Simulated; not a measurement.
# Magnetic state of SrFeO3 from several starts

A self-consistent run ends on one state, which hangs on the start. Several orders of SrFeO3 are therefore started and their energies compared.

Main program and level: unnamed code; PBE with U = 4.5 eV on Fe d; plane-wave spin-polarised DFT, collinear, PAW, self-consistent single point; PAW set soft_1.

**What experiment says.**

For SrFeO3, cubic perovskite (floating-zone crystal annealed at 5 kbar oxygen, 2 K), “Neutron diffraction study of spin and charge ordering in SrFeO(3-delta)” (2012, arxiv:1207.0921) gives, by single-crystal neutron diffraction: moment (ordered Fe4+ moment in helical phase I) 2.96 ± 0.012 μB.

## Step 1: Set-up

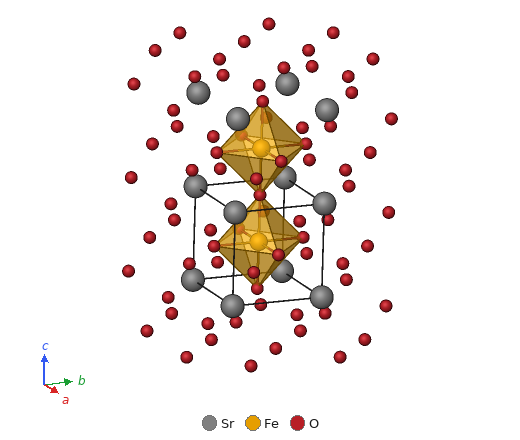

The starting structure, seen slightly off an axis (strontium grey, iron orange, oxygen red). 1×1×2 cells are drawn. Some periodic images of atoms are drawn too.

## Step 2: Run 1 (ferro +)

A self-consistent run from these starting moments shows which magnetic state they lead to.

All moments start parallel, the simplest order.

The input, input.yaml:

```yaml
crystal:
  lattice:
    - [3.8288137933, 0.0, 0.0]
    - [0.0, 3.8288137933, 0.0]
    - [0.0, 0.0, 3.8288137933]
  atoms:
    - { symbol: Sr, position: [0.0, 0.0, 0.0] }
    - { symbol: Fe, position: [0.5, 0.5, 0.5], spin: 4.0 }
    - { symbol: O, position: [0.0, 0.5, 0.5] }
    - { symbol: O, position: [0.5, 0.0, 0.5] }
    - { symbol: O, position: [0.5, 0.5, 0.0] }
magnetization:
  spin_polarized: true
kpoints:
  mp_grid: { grid: [6, 6, 6] }
hamiltonian:
  xc: pbe
  hubbard:
    sites: [{ species: Fe, l: d, u_eff: 4.5 }]
    projectors: ortho-atomic
  pseudopotentials: { kind: paw, paw: { folder: soft_1 } }
scf:
  occupations: { method: fermi_dirac, width: 0.05 }
checkpoint:
  write: ground.run
  compress: false
  write_wavefunctions: false
  write_every: 100000
```

The run is started by

```console
$ dft run input.yaml --threads 4 --pin off --max-ram 8192MiB --backend cpu --events-out ev --progress --plain --runs-dir out
```

Numbers of over 12 decimals in the logs are rounded to 6 here.

Log:

```text
Engine: dft, x86_64-unknown-linux-gnu
Pseudopotentials: kind: paw
Pseudopotential: Sr, paw, valence charge 10, recommended cutoff 420 eV (normal), soft_1/Sr.paw
Pseudopotential: Fe, paw, valence charge 16, recommended cutoff 420 eV (normal), soft_1/Fe.paw
Pseudopotential: O, paw, valence charge 6, recommended cutoff 420 eV (normal), soft_1/O.paw
Functional definition: PBE
  parameter kappa = 0.804
  parameter beta = 0.066725
  exchange = pbe_x(kappa = kappa, mu = beta*pi^2/3)
  correlation = pbe_c(beta = beta)
Crystal: 5 atoms, lattice volume = 56.130 Å³
Basis set: ecut = 420 eV, 1045 PW (Γ)
Bands: 29, of which v1, the nominal top of the filled ones, is band 22 counted from 1 (21 counted from 0)
Symmetry: 48 space group operations
Space group: Pm-3m (ITA 221), of the structure as read, at distance tolerance 3.8e-5 Å
Magnetic group: BNS 221.92 (UNI 1594), of the structure as read, at distance tolerance 3.8e-5 Å
k-points: 20 of 216
Non-local potential: Sr, projectors of the file, l = 0: 3, l = 1: 2, l = 2: 2
Non-local potential: Fe, projectors of the file, l = 0: 3, l = 1: 2, l = 2: 3, l = 3: 1
Non-local potential: O, projectors of the file, l = 0: 2, l = 1: 2, l = 2: 1
PAW form: soft (Blöchl's): semilocal exchange-correlation on the pseudo side does not see the compensation charge
PAW one-centre angular grid: Sr, 110 points (default); XC on 64 Gauss nodes
PAW one-centre angular grid: Fe, 590 points (default); XC on 64 Gauss nodes
PAW one-centre angular grid: O, 110 points (default); XC on 64 Gauss nodes
Initial density: superposition of atomic densities (chi_scale 0.1, normalization cell, long waves kept (reshape's long-wave potential 0.00 eV rms))
Starting moments: Σ|m| = 4 μB on 1 of 5 sites
Initial wavefunctions: pseudopotential atomic-orbital guess
Functional: x = pbe(κ = 0.804, μ = 0.219515), c = pbe(β = 0.066725)
SCF iter   1: F=—  HF=-9726.590146 eV  |F-HF|=—  |Δ(HF+E_count)|=         —  Δρ=3.37e-2 (↑3.37e-2 ↓3.06e-2)  dr2=1.77e0  dr2_m=1.37e-1  M=4.013 μB ∫|m|=4.232 μB  β_m=1.00  ethr=3.10e-3  ⟨swp⟩=7.9  Hψ=5849  notcnv=0
preconditioner: auto → Resta (q_TF=auto, 2.620 Å⁻¹)  ε∞=5.8  [insulator: Δε(μ)=0.441 eV  Ē_g=13.211 eV  σ=0.050 eV  W_gap=0.76  n_scr=18 (ndim 8)  ℏωp=28.9 eV  f_vac=0.000  D(μ)=0.72/eV (n_scr^D=0)  ε∞_Penn≈5.8]
spin=Collinear: Resta preconditioning applied to the charge; magnetization (m = ρ↑ − ρ↓) channel mixes plain (no charge-response kernel on spin).
SCF iter   2: F=—  HF=-9726.663905 eV  |F-HF|=—  |Δ(HF+E_count)|=   7.38e-2  Δρ=2.04e-2 (↑1.99e-2 ↓2.04e-2)  dr2=1.13e0  dr2_m=3.73e-3  M=4.010 μB ∫|m|=4.286 μB  β_m=1.00  ethr=3.10e-3  ⟨swp⟩=2.1  Hψ=1683  notcnv=0  defer=78
SCF iter   3: F=—  HF=-9726.577101 eV  |F-HF|=—  |Δ(HF+E_count)|=   8.68e-2  Δρ=9.19e-3 (↑8.24e-3 ↓9.19e-3)  dr2=1.23e-1  dr2_m=7.04e-3  M=4.054 μB ∫|m|=4.278 μB  β_m=0.30  ethr=2.57e-3  ⟨swp⟩=2.8  Hψ=2054  notcnv=0  defer=78
SCF iter   4: F=—  HF=-9726.613445 eV  |F-HF|=—  |Δ(HF+E_count)|=   3.63e-2  Δρ=6.43e-3 (↑6.43e-3 ↓5.16e-3)  dr2=3.63e-2  dr2_m=4.66e-3  M=4.059 μB ∫|m|=4.275 μB  β_m=0.30  ethr=2.81e-4  ⟨swp⟩=3.0  Hψ=2340  notcnv=0  defer=78
SCF iter   5: F=—  HF=-9726.649151 eV  |F-HF|=—  |Δ(HF+E_count)|=   3.57e-2  Δρ=3.83e-3 (↑3.53e-3 ↓3.83e-3)  dr2=5.29e-3  dr2_m=5.00e-3  M=4.062 μB ∫|m|=4.267 μB  β_m=0.30  ethr=8.26e-5  ⟨swp⟩=2.0  Hψ=2142  notcnv=0  defer=78
SCF iter   6: F=—  HF=-9726.669616 eV  |F-HF|=—  |Δ(HF+E_count)|=   2.05e-2  Δρ=4.99e-3 (↑2.08e-3 ↓4.99e-3)  dr2=8.51e-3  dr2_m=5.58e-3  M=4.069 μB ∫|m|=4.258 μB  β_m=0.30  ethr=1.20e-5  ⟨swp⟩=2.0  Hψ=2014  notcnv=0  defer=78
SCF iter   7: F=—  HF=-9726.678162 eV  |F-HF|=—  |Δ(HF+E_count)|=   8.55e-3  Δρ=2.33e-3 (↑2.33e-3 ↓2.29e-3)  dr2=1.01e-4  dr2_m=2.69e-3  M=4.068 μB ∫|m|=4.255 μB  β_m=0.30  ethr=1.20e-5  ⟨swp⟩=2.1  Hψ=1910  notcnv=0  defer=78
SCF iter   8: F=—  HF=-9726.683207 eV  |F-HF|=—  |Δ(HF+E_count)|=   5.05e-3  Δρ=2.07e-3 (↑1.83e-3 ↓2.07e-3)  dr2=1.36e-4  dr2_m=1.93e-3  M=4.069 μB ∫|m|=4.252 μB  β_m=0.30  ethr=2.31e-7  ⟨swp⟩=2.0  Hψ=1999  notcnv=0  defer=78
SCF iter   9: F=—  HF=-9726.686030 eV  |F-HF|=—  |Δ(HF+E_count)|=   2.82e-3  Δρ=1.79e-3 (↑1.79e-3 ↓1.03e-3)  dr2=3.95e-4  dr2_m=1.01e-3  M=4.069 μB ∫|m|=4.249 μB  β_m=0.30  ethr=2.31e-7  ⟨swp⟩=2.0  Hψ=2086  notcnv=0  defer=78
Mixer restart at iter 9: flushing history
spin-set hold released at iteration 9 (site moments contracting): the magnetisation degrees of freedom join the quasi-Newton model from the next iteration; the mixer history was flushed
SCF iter  10: F=—  HF=-9726.687394 eV  |F-HF|=—  |Δ(HF+E_count)|=   1.36e-3  Δρ=1.37e-3 (↑1.21e-3 ↓1.37e-3)  dr2=1.03e-5  dr2_m=8.55e-4  M=4.070 μB ∫|m|=4.246 μB  β_m=0.65  ethr=2.31e-7  ⟨swp⟩=2.0  Hψ=1784  notcnv=0  defer=78
SCF iter  11: F=—  HF=-9726.689259 eV  |F-HF|=—  |Δ(HF+E_count)|=   1.86e-3  Δρ=1.18e-3 (↑1.18e-3 ↓3.81e-4)  dr2=9.69e-4  dr2_m=1.24e-4  M=4.071 μB ∫|m|=4.241 μB  β_m=0.63  ethr=2.34e-8  ⟨swp⟩=3.0  Hψ=2610  notcnv=0  defer=78
SCF iter  12: F=—  HF=-9726.689335 eV  |F-HF|=—  |Δ(HF+E_count)|=   7.59e-5  Δρ=5.25e-4 (↑1.19e-4 ↓5.25e-4)  dr2=1.13e-4  dr2_m=4.77e-5  M=4.073 μB ∫|m|=4.235 μB  β_m=0.82  ethr=2.34e-8  ⟨swp⟩=3.0  Hψ=2386  notcnv=0  defer=78
SCF iter  13: F=—  HF=-9726.689349 eV  |F-HF|=—  |Δ(HF+E_count)|=   1.48e-5  Δρ=6.80e-5 (↑5.24e-5 ↓6.80e-5)  dr2=2.16e-6  dr2_m=8.93e-7  M=4.073 μB ∫|m|=4.234 μB  β_m=0.72  ethr=2.34e-8  ⟨swp⟩=2.0  Hψ=1961  notcnv=0  defer=78
SCF iter  14: F=—  HF=-9726.689350 eV  |F-HF|=—  |Δ(HF+E_count)|=   1.27e-7  Δρ=2.02e-5 (↑1.51e-5 ↓2.02e-5)  dr2=4.93e-7  dr2_m=2.24e-8  M=4.073 μB ∫|m|=4.234 μB  β_m=0.82  ethr=4.92e-9  ⟨swp⟩=2.0  Hψ=1844  notcnv=0  defer=78
SCF iter  15: F=—  HF=-9726.689350 eV  |F-HF|=—  |Δ(HF+E_count)|=   1.60e-8  Δρ=1.19e-5 (↑7.42e-6 ↓1.19e-5)  dr2=1.72e-7  dr2_m=4.92e-9  M=4.073 μB ∫|m|=4.234 μB  β_m=0.91  ethr=1.12e-9  ⟨swp⟩=1.0  Hψ=1082  notcnv=0  defer=78
SCF iter  16: F=-9726.689350 eV  HF=-9726.689350 eV  |F-HF|=1.02e-10  |Δ(HF+E_count)|=   2.09e-8  Δρ=7.32e-7 (↑2.72e-7 ↓7.32e-7)  dr2=1.85e-10  dr2_m=9.27e-11  M=4.073 μB ∫|m|=4.234 μB  ethr=2.27e-10  ⟨swp⟩=2.0  Hψ=2190  notcnv=0
SCF 1 converged in 16 iterations: F = -9726.689350 eV  dr2 = 1.85e-10
  greatest PAW one-centre occupation: 1.001 electrons in one spin orbital (limit 2), on the Fe atom at site 1 (counted from 0), in its partial waves of l = 0
SCF converged after 16 iterations
Magnetization: 4.0728 μB (24.0364 up, 19.9636 down)
Absolute magnetization: 4.2495 μB (∫|ρ↑−ρ↓|, with the PAW one-centre terms)
Spin contamination: 0.1596 ħ² per cell (⟨S²⟩ above its minimum at these occupations)
Per-site moments (μB) at R_I (Å): [(0.00736858, 1.116794), (3.431498, 0.789693), (0.078649, 0.789693), (0.078649, 0.789693), (0.078649, 0.789693)]
Free energy (F): -9726.689350 eV
Harris-Foulkes:  -9726.689350 eV  (|F-HF|=1.02e-10)
Internal energy: -9726.684748 eV  (E = F + TS)
E sigma→0 (E₀):  -9726.687049 eV
Entropy (-TS):   -0.004602 eV (-0.920 meV/atom)
Fermi energy:    10.659509 eV
--- Per-component energies (eV) ---
  E_band       = -369.790760
  E_kinetic    = 1063.461349
  E_local      = -4395.710325  (includes V_loc(G=0)·N_el)
  E_nonlocal   = 674.849891
  E_hartree    = 1676.755159
  E_xc         = -502.322717
  E_vxc        = -573.928134  (∫ρ·V_xc dr)
  E_hubbard    = 2.429211  (on-site DFT+U / exact-exchange correction)
  E_vhub       = -8.504641  (the Hubbard potential's part of the band-sum identity)
  E_paw        = -4553.141001  (= ΣΔE_a)
  E_vpaw       = -483.470000  (= ΣTr[D̂ρ^β])
  E_aug_tail   = 0.001568  (compensation charges beyond the density's cutoff)
  E_ewald      = -3693.007883
  E_smearing   = -0.004602  (= −TS)
  E_closure    = -0.000000  (closes the sum)
  Σ components = -9726.689350   (vs F -9726.689350, Δ=0.00e0)
Occupation matrices written to <dir>
```

Wall time 2.2 s (4 threads of Intel Xeon 6975P-C (Granite Rapids), shared host); peak memory 0.4 GiB; 4.7 s of CPU time.

The column dr2 measures how far the density is from self-consistency, as an energy; F and HF (Harris–Foulkes) agree once it is small.

Site moment by atom:

| atom | site moment (μB) |
| --- | --- |
| Sr1 | 0.01 |
| Fe2 | 3.43 |
| O3 | 0.08 |
| O4 | 0.08 |
| O5 | 0.08 |

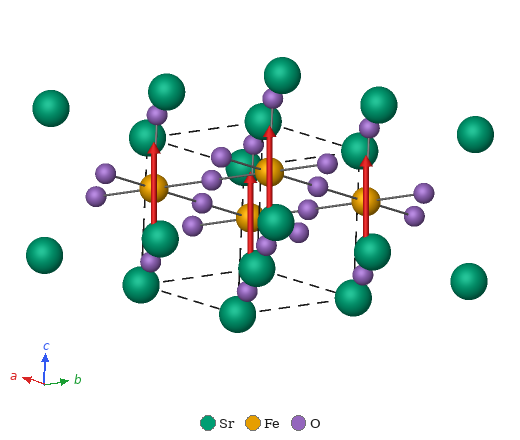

Site moment as arrows, the longest 3.43 μB. Up and down stand for the sign. Arrows give size and sign along the axis of quantisation, drawn up and down the page. 2×2×1 cells are drawn. Some periodic images of atoms are drawn too.

The run ends ferromagnetic, with moments up to 3.43 μB.

## Step 3: Start 2: antiferro q=(0,1/2,1/2) +−

Wavevectors q are in fractions of the reciprocal vectors of the first cell as typed.

Now an order with opposed moments, at the same cutoff and smearing.

The shells start from the occupation matrices of the lowest run so far, in the hope that the orders share one orbital state.

This order needs a doubled cell of 10 atoms.

The input, input.yaml:

```yaml
crystal:
  lattice:
    - [3.8288137933, 0.0, 0.0]
    - [0.0, 7.6576275866, 0.0]
    - [0.0, 3.8288137933, 3.8288137933]
  atoms:
    - { symbol: Sr, position: [0.0, 0.0, 0.0] }
    - { symbol: Sr, position: [0.0, 0.5, 0.0] }
    - { symbol: Fe, position: [0.5, 0.0, 0.5], spin: 4.0 }
    - { symbol: Fe, position: [0.5, 0.5, 0.5], spin: -4.0 }
    - { symbol: O, position: [0.0, 0.0, 0.5] }
    - { symbol: O, position: [0.0, 0.5, 0.5] }
    - { symbol: O, position: [0.5, 0.75, 0.5] }
    - { symbol: O, position: [0.5, 0.25, 0.5] }
    - { symbol: O, position: [0.5, 0.25, 0.0] }
    - { symbol: O, position: [0.5, 0.75, 0.0] }
magnetization:
  spin_polarized: true
kpoints:
  mp_grid: { grid: [6, 3, 6] }
hamiltonian:
  xc: pbe
  hubbard:
    occupation_matrices:
      a1_more:
        matrix:
          - [0.888, 0.0, 0.0, 0.0, 0.0]
          - [0.0, 0.9974, 0.0, 0.0, 0.0]
          - [0.0, 0.0, 0.9974, 0.0, 0.0]
          - [0.0, 0.0, 0.0, 0.888, 0.0]
          - [0.0, 0.0, 0.0, 0.0, 0.9974]
      a1_less:
        matrix:
          - [0.3187, 0.0, 0.0, 0.0, 0.0]
          - [0.0, 0.1779, 0.0, 0.0, 0.0]
          - [0.0, 0.0, 0.1779, 0.0, 0.0]
          - [0.0, 0.0, 0.0, 0.3187, 0.0]
          - [0.0, 0.0, 0.0, 0.0, 0.1779]
    sites:
      - { site: 2, l: d, u_eff: 4.5, starting_ns: [{ spin: up, occupation_matrix: a1_more }, { spin: down, occupation_matrix: a1_less }] }
      - { site: 3, l: d, u_eff: 4.5, starting_ns: [{ spin: up, occupation_matrix: a1_less }, { spin: down, occupation_matrix: a1_more }] }
    projectors: ortho-atomic
  pseudopotentials: { kind: paw, paw: { folder: soft_1 } }
scf:
  occupations: { method: fermi_dirac, width: 0.05 }
  lower_state_search: "off"
checkpoint:
  write: ground.run
  compress: false
  write_wavefunctions: false
  write_every: 100000
```

Log:

```text
[...]
Crystal: 10 atoms, lattice volume = 112.259 Å³
Basis set: ecut = 420 eV, 2137 PW (Γ)
Bands: 58, of which v1, the nominal top of the filled ones, is band 44 counted from 1 (43 counted from 0)
Symmetry: 16 space group operations
[...]
k-points: 24 of 108
[...]
Starting moments: Σ|m| = 8 μB on 2 of 10 sites
Starting magnetic order: antiferromagnet; a translation exchanges its spin sublattices: spin-degenerate at every k-point
[...]
SCF iter   1: F=—  HF=-19453.068820 eV  |F-HF|=—  |Δ(HF+E_count)|=         —  Δρ=3.22e-2 (↑3.22e-2 ↓3.22e-2)  dr2=3.61e0  dr2_m=1.75e-1  M=0.000 μB ∫|m|=7.651 μB  β_m=1.00  ethr=3.10e-3  ⟨swp⟩=7.5  Hψ=6193  notcnv=0  defer=35
[...]
spin=Collinear: Kerker preconditioning applied to the charge; magnetization (m = ρ↑ − ρ↓) channel mixes plain (no charge-response kernel on spin).
SCF iter   2: F=—  HF=-19453.324114 eV  |F-HF|=—  |Δ(HF+E_count)|=   2.55e-1  Δρ=2.12e-2 (↑2.12e-2 ↓2.12e-2)  dr2=2.51e0  dr2_m=1.56e-2  M=0.000 μB ∫|m|=7.855 μB  β_m=1.00  ethr=3.10e-3  ⟨swp⟩=2.0  Hψ=1738  notcnv=0  defer=191
[...]
SCF iter  18: F=-19453.054022 eV  HF=-19453.054022 eV  |F-HF|=5.96e-9  |Δ(HF+E_count)|=   1.51e-8  Δρ=1.48e-6 (↑1.48e-6 ↓1.48e-6)  dr2=9.73e-9  dr2_m=3.51e-10  M=0.000 μB ∫|m|=7.715 μB  ethr=1.14e-10  ⟨swp⟩=2.1  Hψ=2548  notcnv=0
SCF 1 converged in 18 iterations: F = -19453.054022 eV  dr2 = 9.73e-9
[...]
SCF converged after 18 iterations
Magnetization: 0.0000 μB (44.0000 up, 44.0000 down)
Absolute magnetization: 7.7346 μB (∫|ρ↑−ρ↓|, with the PAW one-centre terms)
[...]
Per-site moments (μB) at R_I (Å): [(-1.0040098858431624e-16, 1.116794), (5.062147726395004e-17, 1.116794), (3.315215, 0.789693), (-3.315215, 0.789693), (0.059821, 0.789693), (-0.059821, 0.789693), (2.7236212673352565e-16, 0.789693), (3.912096348893344e-17, 0.789693), (1.3513888375874195e-17, 0.789693), (2.240230416653711e-18, 0.789693)]
Free energy (F): -19453.054022 eV
[...]
Internal energy: -19453.031556 eV  (E = F + TS)
E sigma→0 (E₀):  -19453.042789 eV
Entropy (-TS):   -0.022466 eV (-2.247 meV/atom)
Fermi energy:    10.651092 eV
[...]
--- Specified on-site occupations, and those of the state reported ---
  electrons in the specified blocks: 11.8786 specified, 11.9626 found
  site 2 (l=d) ↓: largest change of an orbital's occupation 0.0848; electrons 1.1711 specified, 1.2447 found; spectral distance 0.0913
  site 3 (l=d) ↑: largest change of an orbital's occupation 0.0848; electrons 1.1711 specified, 1.2447 found; spectral distance 0.0913
[...]
Occupation matrices written to <dir>
```

It took 3.1 s on 4 threads; peak memory 0.67 GiB; 11 s of CPU time.

Site moment by atom:

| atom | site moment (μB) |
| --- | --- |
| Sr1 | 0.00 |
| Sr2 | 0.00 |
| Fe3 | 3.32 |
| Fe4 | -3.32 |
| O5 | 0.06 |
| O6 | -0.06 |
| O7 | 0.00 |
| O8 | 0.00 |
| O9 | 0.00 |
| O10 | 0.00 |

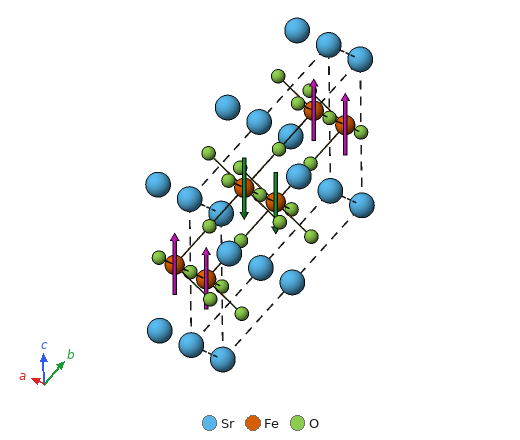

Site moment as arrows, the longest 3.32 μB. Up and down stand for the sign. Arrows give size and sign along the axis of quantisation, drawn up and down the page. The two directions have two colours. 2×1×1 cells are drawn. Some periodic images of atoms are drawn too.

The run ends antiferromagnetic, with moments up to 3.32 μB, 32.5 meV an atom above the first run in free energy.

## Step 4: Order 3, typed as antiferro q=(0,0,1/2) +−

A self-consistent run from these starting moments shows which magnetic state they lead to.

The shells start from the occupation matrices of the lowest run so far, in the hope that the orders share one orbital state.

The cell is doubled to 10 atoms to hold this order.

This run holds the same structure in another cell (b 7.658 → 3.829 Å, c 5.415 → 7.658 Å, α 45.0 → 90.0°).

input.yaml, the sections that differ from step 3:

```yaml
crystal:
  lattice:
    - [3.8288137933, 0.0, 0.0]
    - [0.0, 3.8288137933, 0.0]
    - [0.0, 0.0, 7.6576275866]
  atoms:
    - { symbol: Sr, position: [0.0, 0.0, 0.0] }
    - { symbol: Sr, position: [0.0, 0.0, 0.5] }
    - { symbol: Fe, position: [0.5, 0.5, 0.25], spin: 4.0 }
    - { symbol: Fe, position: [0.5, 0.5, 0.75], spin: -4.0 }
    - { symbol: O, position: [0.0, 0.5, 0.25] }
    - { symbol: O, position: [0.0, 0.5, 0.75] }
    - { symbol: O, position: [0.5, 0.0, 0.25] }
    - { symbol: O, position: [0.5, 0.0, 0.75] }
    - { symbol: O, position: [0.5, 0.5, 0.0] }
    - { symbol: O, position: [0.5, 0.5, 0.5] }
kpoints:
  mp_grid: { grid: [6, 6, 3] }
# magnetization, hamiltonian, scf, checkpoint: as in step 3
```

Log:

```text
[...]
Crystal: 10 atoms, lattice volume = 112.259 Å³
Basis set: ecut = 420 eV, 2153 PW (Γ)
Bands: 58, of which v1, the nominal top of the filled ones, is band 44 counted from 1 (43 counted from 0)
Symmetry: 16 space group operations
[...]
k-points: 20 of 108
[...]
Starting moments: Σ|m| = 8 μB on 2 of 10 sites
[...]
Free energy (F): -19453.230037 eV
[...]
Internal energy: -19453.214682 eV  (E = F + TS)
E sigma→0 (E₀):  -19453.222359 eV
Entropy (-TS):   -0.015355 eV (-1.535 meV/atom)
Fermi energy:    10.686950 eV
[...]
--- Specified on-site occupations, and those of the state reported ---
  electrons in the specified blocks: 11.8786 specified, 11.9262 found
[...]
Occupation matrices written to <dir>
[key lines of the parts left out:]
SCF converged after 17 iterations
Magnetization: 0.0000 μB (44.0000 up, 44.0000 down)
```

Run time: 2.9 s. Hardware: 4 threads; peak memory 0.62 GiB; 9.9 s of CPU time.

(Part 1 of 2 ends here.)

[Logs and program files are shortened in this print: banners, set-up blocks, solver, clock and traceback lines can be left out without a mark of their own.]

[Logs are printed without paths, hosts, clocks, repeated set-up lines and the standing remarks that a program may print on its own settings, such as how far it seeks lower states.]

[Hosts, paths, dates, database ids (printed as entryN), source tags and the programs' standing remarks are cut or masked in the printed files.]

[Where a cell is said to come from a database of computed structures, the database is the Materials Project.]
